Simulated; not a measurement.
## Geometry relaxation, with input and output: In$_{16}$Ga$_{15}$As$_{32}$ (part 1 of 4)

The run: geometry relaxation of In$_{16}$Ga$_{15}$As$_{32}$ (defect cell, 63 atoms in the cell). Method and program: DFT PBE, scalar-relativistic, plane waves, PAW, spin-polarised.

The structure derives from a Materials Project entry.

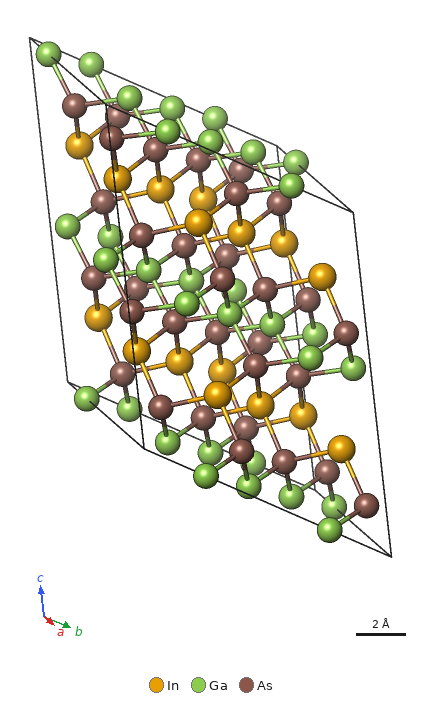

Fig. 1: The structure as given in the input (ball-and-stick view of the cell of the calculation, seen slightly off an axis). An atom can appear more than once, as a periodic image. Near neighbours in the periodic cell (some may lie outside the picture): In has 4 As at 2.62 to 2.67 Å; Ga has 4 As at 2.49 to 2.57 Å; As has 2 Ga at 2.52 Å and 2 In at 2.65 Å; As has 1 Ga at 2.49 to 2.57 Å and 2 In at 2.62 to 2.67 Å.

## Summary

- outcome: converged
- electrons treated: 883
- free energy: −301719.1917 eV
- Fermi energy: 7.071 eV
- net moment of the cell: 0.00 μB
- integrated absolute moment: 0.00 μB
- final volume: 1702.85 Å³
- largest force (length of the vector) at the end: 0.010 eV/Å
- hardware: 8 threads of Arm Neoverse V2, 24 GiB of memory available, shared host
- wall time: 2 min (CPU time 16 min)
- peak memory: 4.4 GiB

The program warns: some starting moments were not kept. The k-point mesh is coarse for a cell of this size, so the results may not be converged.

## The input
```yaml
crystal:
  lattice:
    - [-8.450002, -8.450002, 0.0]
    - [8.450002, -8.450002, 0.0]
    - [0.0, 8.450002, 11.924296]
  atoms:
    - { symbol: In, position: [0.625, 0.125, 0.25] }
    - { symbol: In, position: [0.875, 0.375, 0.75] }
    - { symbol: In, position: [0.625, 0.125, 0.75] }
    - { symbol: In, position: [0.875, 0.375, 0.25] }
    - { symbol: In, position: [0.625, 0.625, 0.75] }
    - { symbol: In, position: [0.875, 0.875, 0.25] }
    - { symbol: In, position: [0.125, 0.125, 0.25] }
    - { symbol: In, position: [0.375, 0.375, 0.75] }
    - { symbol: In, position: [0.625, 0.625, 0.25] }
    - { symbol: In, position: [0.875, 0.875, 0.75] }
    - { symbol: In, position: [0.125, 0.125, 0.75] }
    - { symbol: In, position: [0.375, 0.375, 0.25] }
    - { symbol: In, position: [0.125, 0.625, 0.75] }
    - { symbol: In, position: [0.375, 0.875, 0.25] }
    - { symbol: In, position: [0.125, 0.625, 0.25] }
    - { symbol: In, position: [0.375, 0.875, 0.75] }
    - { symbol: Ga, position: [0.0, 0.25, 0.5] }
    - { symbol: Ga, position: [0.75, 0.0, 0.5] }
    - { symbol: Ga, position: [0.0, 0.25, 0.0] }
    - { symbol: Ga, position: [0.75, 0.5, 0.5] }
    - { symbol: Ga, position: [0.0, 0.75, 0.0] }
    - { symbol: Ga, position: [0.25, 0.0, 0.0] }
    - { symbol: Ga, position: [0.5, 0.25, 0.5] }
    - { symbol: Ga, position: [0.75, 0.5, 0.0] }
    - { symbol: Ga, position: [0.0, 0.75, 0.5] }
    - { symbol: Ga, position: [0.25, 0.0, 0.5] }
    - { symbol: Ga, position: [0.5, 0.25, 0.0] }
    - { symbol: Ga, position: [0.25, 0.5, 0.5] }
    - { symbol: Ga, position: [0.5, 0.75, 0.0] }
    - { symbol: Ga, position: [0.25, 0.5, 0.0] }
    - { symbol: Ga, position: [0.5, 0.75, 0.5] }
    - { symbol: As, position: [0.817119, 0.067119, 0.384238] }
    - { symbol: As, position: [0.813162979, 0.0640218281, 0.8856589072], spin: 0.5 }
    - { symbol: As, position: [0.567119, 0.317119, 0.384238] }
    - { symbol: As, position: [0.817119, 0.567119, 0.884238] }
    - { symbol: As, position: [0.317119, 0.067119, 0.384238] }
    - { symbol: As, position: [0.567119, 0.317119, 0.884238] }
    - { symbol: As, position: [0.817119, 0.567119, 0.384238] }
    - { symbol: As, position: [0.317119, 0.067119, 0.884238] }
    - { symbol: As, position: [0.56610997, 0.8176860457, 0.8861086807], spin: 0.5 }
    - { symbol: As, position: [0.067119, 0.317119, 0.384238] }
    - { symbol: As, position: [0.317119, 0.567119, 0.884238] }
    - { symbol: As, position: [0.567119, 0.817119, 0.384238] }
    - { symbol: As, position: [0.067119, 0.317119, 0.884238] }
    - { symbol: As, position: [0.317119, 0.567119, 0.384238] }
    - { symbol: As, position: [0.067119, 0.817119, 0.884238] }
    - { symbol: As, position: [0.067119, 0.817119, 0.384238] }
    - { symbol: As, position: [0.932881, 0.432881, 0.615762] }
    - { symbol: As, position: [0.682881, 0.182881, 0.615762] }
    - { symbol: As, position: [0.932881, 0.432881, 0.115762] }
    - { symbol: As, position: [0.6844137969, 0.183401433, 0.1167601627], spin: 0.5 }
    - { symbol: As, position: [0.932654626, 0.937943229, 0.1168338484], spin: 0.5 }
    - { symbol: As, position: [0.432881, 0.432881, 0.615762] }
    - { symbol: As, position: [0.682881, 0.682881, 0.115762] }
    - { symbol: As, position: [0.932881, 0.932881, 0.615762] }
    - { symbol: As, position: [0.182881, 0.182881, 0.615762] }
    - { symbol: As, position: [0.432881, 0.432881, 0.115762] }
    - { symbol: As, position: [0.682881, 0.682881, 0.615762] }
    - { symbol: As, position: [0.182881, 0.182881, 0.115762] }
    - { symbol: As, position: [0.432881, 0.932881, 0.115762] }
    - { symbol: As, position: [0.182881, 0.682881, 0.115762] }
    - { symbol: As, position: [0.432881, 0.932881, 0.615762] }
    - { symbol: As, position: [0.182881, 0.682881, 0.615762] }
magnetization:
  spin_polarized: true
basis:
  ecutwfc: 420
  fft_grid_basis: typed
kpoints:
  mp_grid: { grid: [1, 1, 1] }
hamiltonian:
  xc: pbe
  pseudopotentials: { kind: paw }
scf:
  occupations: { method: gaussian, width: 0.05 }
output:
  forces: true
  stress: false
  eigenvalues: false
  bader: false
  write_density: false
  volumetric_format: npy
  populations: true
relax:
  adjacent_minimum: "off"
  max_steps: 30
  f_tol: 0.05
```

Launched with:
```bash
dft run input.yaml --threads 8 --pin off --max-ram 16384MiB --backend cpu --events-out ev --progress --plain --runs-dir out
```

## The program's output
```
settings of this run that can trade accuracy for cost: output.eigenvalues: false. Do not mix this run's numbers with those of runs without the same settings; the input reference describes each key
Engine: dft, aarch64-unknown-linux-gnu
Pseudopotentials: kind: paw
Pseudopotential: In, paw, valence charge 13, recommended cutoff 420 eV (normal), In.paw
Pseudopotential: Ga, paw, valence charge 13, recommended cutoff 420 eV (normal), Ga.paw
Pseudopotential: As, paw, valence charge 15, recommended cutoff 420 eV (normal), As.paw
Functional definition: PBE
  parameter kappa = 0.804
  parameter beta = 0.06672455060314922
  exchange = pbe_x(kappa = kappa, mu = beta*pi^2/3)
  correlation = pbe_c(beta = beta)
Crystal: 63 atoms, lattice volume = 1702.850 Å³
Basis set: ecut = 420 eV, 33395 PW (Γ), exchange–correlation on 160×160×200 points (8 copies of the dense FFT grid, shifted against one another)
Bands: 531, of which v1, the nominal top of the filled ones, is band 442 counted from 1 (441 counted from 0)
Symmetry: 1 space group operations
Space group: P1 (ITA 1), of the structure as read, at distance tolerance 1.2e-4 Å
Magnetic group: BNS 1.1 (UNI 1), of the structure as read, at distance tolerance 1.2e-4 Å
k-points: 1
Non-local potential: In, projectors of the file, l = 0: 2, l = 1: 2, l = 2: 2, l = 3: 2
Non-local potential: Ga, projectors of the file, l = 0: 2, l = 1: 2, l = 2: 3, l = 3: 1
Non-local potential: As, projectors of the file, l = 0: 2, l = 1: 2, l = 2: 3, l = 3: 1
PAW form: soft (Blöchl's): semilocal exchange-correlation on the pseudo side does not see the compensation charge
PAW one-centre angular grid: In, 590 points (default); XC on 64 Gauss nodes
PAW one-centre angular grid: Ga, 590 points (default); XC on 64 Gauss nodes
PAW one-centre angular grid: As, 590 points (default); XC on 64 Gauss nodes
Initial density: superposition of atomic densities (chi_scale 0.1, normalization cell)
Starting moments: Σ|m| = 2 μB on 4 of 63 sites
Initial wavefunctions: pseudopotential atomic-orbital guess
Functional: x = pbe(κ = 0.804, μ = 0.2195149727645171), c = pbe(β = 0.06672455060314922)
iter 1 solved again at ethr=2.62e-3 eV; its pass at ethr=3.10e-3 eV (dr2=2.32e1 eV) is discarded
SCF iter   1: F=—  HF=-301724.092140 eV  |F-HF|=—  |Δ(HF+E_count)|=         —  Δρ=1.79e-2 (↑1.79e-2 ↓1.78e-2)  dr2=2.32e1  dr2_m=1.21e0  M=1.183 μB ∫|m|=1.214 μB  β_m=0.30  ethr=2.62e-3  ⟨swp⟩=2.0  Hψ=5060  notcnv=0
preconditioner: auto → Kerker (q_TF=auto, 2.445 Å⁻¹)  [metal: Δε(μ)=0.037 eV  Ē_g=13.393 eV  σ=0.050 eV  W_gap=0.40  n_scr=436 (ndim 8)  ℏωp=21.4 eV  f_vac=0.016  D(μ)=51.70/eV (n_scr^D=380)]
spin=Collinear: Kerker preconditioning applied to the charge; magnetization (m = ρ↑ − ρ↓) channel mixes plain (no charge-response kernel on spin).
SCF iter   2: F=—  HF=-301721.505498 eV  |F-HF|=—  |Δ(HF+E_count)|=    2.59e0  Δρ=1.35e-2 (↑1.35e-2 ↓1.35e-2)  dr2=1.32e1  dr2_m=6.02e-1  M=0.865 μB ∫|m|=0.954 μB  β_m=0.30  ethr=2.62e-3  ⟨swp⟩=2.0  Hψ=1141  notcnv=0
preconditioner: auto → Resta (q_TF=auto, 2.445 Å⁻¹)  ε∞=3.5  [insulator: Δε(μ)=0.064 eV  Ē_g=13.555 eV  σ=0.050 eV  W_gap=0.62  n_scr=436 (ndim 8)  ℏωp=21.4 eV  f_vac=0.020  D(μ)=27.35/eV (n_scr^D=130)  ε∞_Penn≈3.5]
spin=Collinear: Resta preconditioning applied to the charge; magnetization (m = ρ↑ − ρ↓) channel mixes plain (no charge-response kernel on spin).
SCF iter   3: F=—  HF=-301718.859677 eV  |F-HF|=—  |Δ(HF+E_count)|=    2.65e0  Δρ=5.58e-3 (↑5.18e-3 ↓5.58e-3)  dr2=9.39e-1  dr2_m=3.00e-1  M=0.672 μB ∫|m|=0.822 μB  β_m=0.30  ethr=1.49e-3  ⟨swp⟩=3.0  Hψ=1675  notcnv=0
SCF iter   4: F=—  HF=-301718.760404 eV  |F-HF|=—  |Δ(HF+E_count)|=   9.93e-2  Δρ=3.72e-3 (↑3.46e-3 ↓3.72e-3)  dr2=2.84e-1  dr2_m=1.48e-1  M=0.736 μB ∫|m|=0.877 μB  β_m=0.30  ethr=1.06e-4  ⟨swp⟩=2.0  Hψ=1798  notcnv=0  defer=128
SCF iter   5: F=—  HF=-301718.801888 eV  |F-HF|=—  |Δ(HF+E_count)|=   4.15e-2  Δρ=2.61e-3 (↑2.40e-3 ↓2.61e-3)  dr2=9.48e-2  dr2_m=7.31e-2  M=0.735 μB ∫|m|=0.878 μB  β_m=0.30  ethr=3.21e-5  ⟨swp⟩=2.0  Hψ=1244  notcnv=0  defer=128
SCF iter   6: F=—  HF=-301718.868503 eV  |F-HF|=—  |Δ(HF+E_count)|=   6.66e-2  Δρ=1.71e-3 (↑1.64e-3 ↓1.71e-3)  dr2=2.58e-2  dr2_m=3.62e-2  M=0.731 μB ∫|m|=0.876 μB  β_m=0.30  ethr=1.07e-5  ⟨swp⟩=2.0  Hψ=1309  notcnv=0  defer=128
Mixer restart at iter 6: flushing history
spin-set hold released at iteration 6 (site moments contracting): the magnetisation degrees of freedom join the quasi-Newton model from the next iteration; the mixer history was flushed
SCF iter   7: F=—  HF=-301718.877919 eV  |F-HF|=—  |Δ(HF+E_count)|=   9.42e-3  Δρ=1.19e-3 (↑1.16e-3 ↓1.19e-3)  dr2=1.45e-2  dr2_m=1.79e-2  M=0.737 μB ∫|m|=0.884 μB  β_m=0.65  ethr=2.92e-6  ⟨swp⟩=2.0  Hψ=898  notcnv=0  defer=128
SCF iter   8: F=—  HF=-301718.899802 eV  |F-HF|=—  |Δ(HF+E_count)|=   2.19e-2  Δρ=1.75e-4 (↑1.45e-4 ↓1.75e-4)  dr2=8.09e-3  dr2_m=3.03e-5  M=0.747 μB ∫|m|=0.903 μB  β_m=0.61  ethr=1.65e-6  ⟨swp⟩=2.0  Hψ=1406  notcnv=0  defer=128
SCF iter   9: F=—  HF=-301718.900599 eV  |F-HF|=—  |Δ(HF+E_count)|=   7.97e-4  Δρ=1.04e-4 (↑9.71e-5 ↓1.04e-4)  dr2=2.17e-3  dr2_m=1.45e-5  M=0.764 μB ∫|m|=0.921 μB  β_m=0.67  ethr=9.16e-7  ⟨swp⟩=2.0  Hψ=1495  notcnv=0  defer=128
SCF iter  10: F=—  HF=-301718.901636 eV  |F-HF|=—  |Δ(HF+E_count)|=   1.04e-3  Δρ=5.12e-5 (↑5.12e-5 ↓5.01e-5)  dr2=2.90e-4  dr2_m=4.81e-6  M=0.769 μB ∫|m|=0.929 μB  β_m=0.76  ethr=2.46e-7  ⟨swp⟩=2.0  Hψ=1082  notcnv=0  defer=128
SCF iter  11: F=—  HF=-301718.902190 eV  |F-HF|=—  |Δ(HF+E_count)|=   5.55e-4  Δρ=2.66e-5 (↑2.46e-5 ↓2.66e-5)  dr2=8.16e-5  dr2_m=2.12e-6  M=0.781 μB ∫|m|=0.945 μB  β_m=0.66  ethr=3.28e-8  ⟨swp⟩=2.0  Hψ=1776  notcnv=0  defer=128
SCF iter  12: F=—  HF=-301718.902234 eV  |F-HF|=—  |Δ(HF+E_count)|=   4.36e-5  Δρ=1.29e-5 (↑1.12e-5 ↓1.29e-5)  dr2=1.80e-5  dr2_m=1.44e-6  M=0.786 μB ∫|m|=0.952 μB  β_m=0.60  ethr=7.08e-9  ⟨swp⟩=3.0  Hψ=2633  notcnv=0
SCF iter  13: F=—  HF=-301718.902237 eV  |F-HF|=—  |Δ(HF+E_count)|=   2.64e-6  Δρ=9.24e-6 (↑8.36e-6 ↓9.24e-6)  dr2=1.37e-6  dr2_m=1.08e-6  M=0.789 μB ∫|m|=0.956 μB  β_m=0.74  ethr=2.04e-9  ⟨swp⟩=3.0  Hψ=1970  notcnv=0
SCF iter  14: F=—  HF=-301718.902240 eV  |F-HF|=—  |Δ(HF+E_count)|=   3.25e-6  Δρ=7.58e-6 (↑5.84e-6 ↓7.58e-6)  dr2=9.94e-7  dr2_m=6.60e-7  M=0.792 μB ∫|m|=0.961 μB  β_m=0.87  ethr=1.55e-10  ⟨swp⟩=2.0  Hψ=1953  notcnv=0
SCF iter  15: F=-301718.902241 eV  HF=-301718.902243 eV  |F-HF|=1.51e-6  |Δ(HF+E_count)|=   2.75e-6  Δρ=5.46e-6 (↑4.54e-6 ↓5.46e-6)  dr2=2.10e-6  dr2_m=3.02e-7  M=0.797 μB ∫|m|=0.968 μB  ethr=1.13e-10  ⟨swp⟩=2.5  Hψ=1955  notcnv=0
SCF 1 converged in 15 iterations: F = -301718.902241 eV  dr2 = 2.10e-6
  greatest PAW one-centre occupation: 0.999 electrons in one spin orbital (limit 2), on the As atom at site 51 (counted from 0), in its partial waves of l = 2
relax step   1: F+E_penalty+E_count = -301718.90224118 eV  Δ(F+E_penalty+E_count) = +0.000e0 eV  max|allowed force component| = 4.698e-1 eV/Å  Δτ_max = 0.0000 Å  (15 SCF iters, dr2 threshold 6.25e-5 eV, accepted)
Initial density: handed on by an earlier stage of this run
Starting moments: Σ|m| = 2 μB on 4 of 63 sites; this step starts from the density that it was given
Initial wavefunctions: those handed on with the density
iter 1 solved again at ethr=1.57e-5 eV; its pass at ethr=3.10e-3 eV (dr2=1.39e-1 eV) is discarded
SCF iter   1: F=—  HF=-301718.995990 eV  |F-HF|=—  |Δ(HF+E_count)|=         —  Δρ=4.32e-3 (↑4.18e-3 ↓4.32e-3)  dr2=1.39e-1  dr2_m=2.33e-1  M=0.714 μB ∫|m|=0.906 μB  β_m=0.30  ethr=1.57e-5  ⟨swp⟩=2.0  Hψ=3621  notcnv=0  defer=154
preconditioner: auto → Resta (q_TF=auto, 2.445 Å⁻¹)  ε∞=3.4  [insulator: Δε(μ)=0.076 eV  Ē_g=13.776 eV  σ=0.050 eV  W_gap=0.71  n_scr=436 (ndim 8)  ℏωp=21.4 eV  f_vac=0.099  D(μ)=12.93/eV (n_scr^D=36)  ε∞_Penn≈3.4]
spin=Collinear: Resta preconditioning applied to the charge; magnetization (m = ρ↑ − ρ↓) channel mixes plain (no charge-response kernel on spin).
SCF iter   2: F=—  HF=-301719.066254 eV  |F-HF|=—  |Δ(HF+E_count)|=   7.03e-2  Δρ=3.06e-3 (↑2.99e-3 ↓3.06e-3)  dr2=6.52e-2  dr2_m=1.18e-1  M=0.690 μB ∫|m|=0.868 μB  β_m=0.65  ethr=1.57e-5  ⟨swp⟩=2.0  Hψ=1113  notcnv=0  defer=154
SCF iter   3: F=—  HF=-301719.156281 eV  |F-HF|=—  |Δ(HF+E_count)|=   9.00e-2  Δρ=5.22e-4 (↑3.70e-4 ↓5.22e-4)  dr2=6.50e-2  dr2_m=9.84e-4  M=0.552 μB ∫|m|=0.693 μB  β_m=0.52  ethr=7.38e-6  ⟨swp⟩=2.0  Hψ=1500  notcnv=0  defer=154
SCF iter   4: F=—  HF=-301719.150825 eV  |F-HF|=—  |Δ(HF+E_count)|=   5.46e-3  Δρ=1.76e-4 (↑1.76e-4 ↓1.59e-4)  dr2=9.02e-4  dr2_m=2.96e-4  M=0.544 μB ∫|m|=0.683 μB  β_m=0.71  ethr=7.36e-6  ⟨swp⟩=2.0  Hψ=1058  notcnv=0  defer=154
SCF iter   5: F=—  HF=-301719.151932 eV  |F-HF|=—  |Δ(HF+E_count)|=   1.11e-3  Δρ=1.08e-4 (↑8.28e-5 ↓1.08e-4)  dr2=4.15e-4  dr2_m=1.19e-4  M=0.478 μB ∫|m|=0.598 μB  β_m=0.79  ethr=1.02e-7  ⟨swp⟩=2.0  Hψ=1666  notcnv=0  defer=164
SCF iter   6: F=—  HF=-301719.152283 eV  |F-HF|=—  |Δ(HF+E_count)|=   3.51e-4  Δρ=6.84e-5 (↑6.84e-5 ↓6.49e-5)  dr2=1.47e-4  dr2_m=6.37e-5  M=0.425 μB ∫|m|=0.529 μB  β_m=0.89  ethr=4.70e-8  ⟨swp⟩=2.0  Hψ=1594  notcnv=0  defer=164
SCF iter   7: F=—  HF=-301719.152537 eV  |F-HF|=—  |Δ(HF+E_count)|=   2.54e-4  Δρ=5.52e-5 (↑4.89e-5 ↓5.52e-5)  dr2=6.30e-5  dr2_m=3.98e-5  M=0.365 μB ∫|m|=0.453 μB  β_m=0.94  ethr=1.67e-8  ⟨swp⟩=2.0  Hψ=1776  notcnv=0  defer=164
SCF iter   8: F=—  HF=-301719.152735 eV  |F-HF|=—  |Δ(HF+E_count)|=   1.99e-4  Δρ=4.10e-5 (↑4.03e-5 ↓4.10e-5)  dr2=5.78e-5  dr2_m=2.30e-5  M=0.302 μB ∫|m|=0.373 μB  β_m=0.97  ethr=7.13e-9  ⟨swp⟩=3.0  Hψ=1749  notcnv=0  defer=164
SCF iter   9: F=—  HF=-301719.152945 eV  |F-HF|=—  |Δ(HF+E_count)|=   2.10e-4  Δρ=2.77e-5 (↑2.77e-5 ↓2.38e-5)  dr2=5.95e-5  dr2_m=7.64e-6  M=0.196 μB ∫|m|=0.241 μB  β_m=0.85  ethr=6.55e-9  ⟨swp⟩=3.0  Hψ=1983  notcnv=0  defer=164
iter 10 did not close the SCF: its close was put off for a magnetic moment that had not settled (scf_convergence_deferred on its scf_iter line)
SCF iter  10: F=-301719.153017 eV  HF=-301719.153016 eV  |F-HF|=9.57e-7  |Δ(HF+E_count)|=   7.09e-5  Δρ=1.57e-5 (↑1.57e-5 ↓1.47e-5)  dr2=9.19e-6  dr2_m=3.00e-6  M=0.124 μB ∫|m|=0.151 μB  β_m=0.93  ethr=1.56e-9  ⟨swp⟩=2.0  Hψ=3734  notcnv=0
iter 11 did not close the SCF: its close was put off for a magnetic moment that had not settled (scf_convergence_deferred on its scf_iter line)
SCF iter  11: F=-301719.153056 eV  HF=-301719.153061 eV  |F-HF|=4.74e-6  |Δ(HF+E_count)|=   4.45e-5  Δρ=8.51e-6 (↑8.51e-6 ↓7.28e-6)  dr2=5.55e-6  dr2_m=5.79e-7  M=0.055 μB ∫|m|=0.068 μB  β_m=0.81  ethr=1.04e-9  ⟨swp⟩=1.0  Hψ=3067  notcnv=0
SCF iter  12: F=-301719.153069 eV  HF=-301719.153070 eV  |F-HF|=7.33e-7  |Δ(HF+E_count)|=   8.86e-6  Δρ=3.16e-6 (↑3.16e-6 ↓2.96e-6)  dr2=1.41e-6  dr2_m=5.14e-8  M=0.012 μB ∫|m|=0.015 μB  ethr=6.28e-10  ⟨swp⟩=1.0  Hψ=3052  notcnv=0
WARN: the starting moments were not kept: the SCF closed with an absolute magnetisation of 1.5e-2 μB, where they sum to 2 μB in size (4 sites). That is at most 0.1 of that sum. Measured as dr2_m measures the in/out step, that magnetisation stands 2.4e-6 eV from none, at or under the dr2_threshold of 1.4e-5 eV: it is no larger than a step whose dr2_m would equal this threshold. The system may hold no moment; this SCF shows only that its start led to no more than that. This SCF took its magnetisation from the state that an earlier stage of the run handed on, and the starting moments (crystal.atoms[].spin, magnetization.per_species, magnetization.initial_magnetization, or on a non-collinear deck that types none of these the spinor_matrix: blocks that start its atoms; where the total moment is fixed, keep their sum and leave initial_magnetization as it is) reach it only through that state. Under a hybrid functional, moments that its semilocal warm-up loses can be held through it (magnetization.spin_locking: {lock_spins: true, release_at_the_exchange_loop: true}, refused in a deck that types no crystal.atoms[].spin or magnetization.per_species, and beside md: or magnetic_configurations:, beside output.atomic_orbital_hamiltonian at one k-point under exchange of full range, and beside output.current_voltage). To try another start, change the starting moments or, where the run itself opened from a saved state (the deck's checkpoint.read, a session's seed or a resume), run it without that state.
SCF 2 converged in 12 iterations: F = -301719.153069 eV  dr2 = 1.41e-6
  greatest PAW one-centre occupation: 0.999 electrons in one spin orbital (limit 2), on the As atom at site 32 (counted from 0), in its partial waves of l = 2
relax step   2: F+E_penalty+E_count = -301719.15306900 eV  Δ(F+E_penalty+E_count) = -2.508e-1 eV  max|allowed force component| = 2.032e-1 eV/Å  Δτ_max = 0.1939 Å  (12 SCF iters, dr2 threshold 1.38e-5 eV, accepted)
```
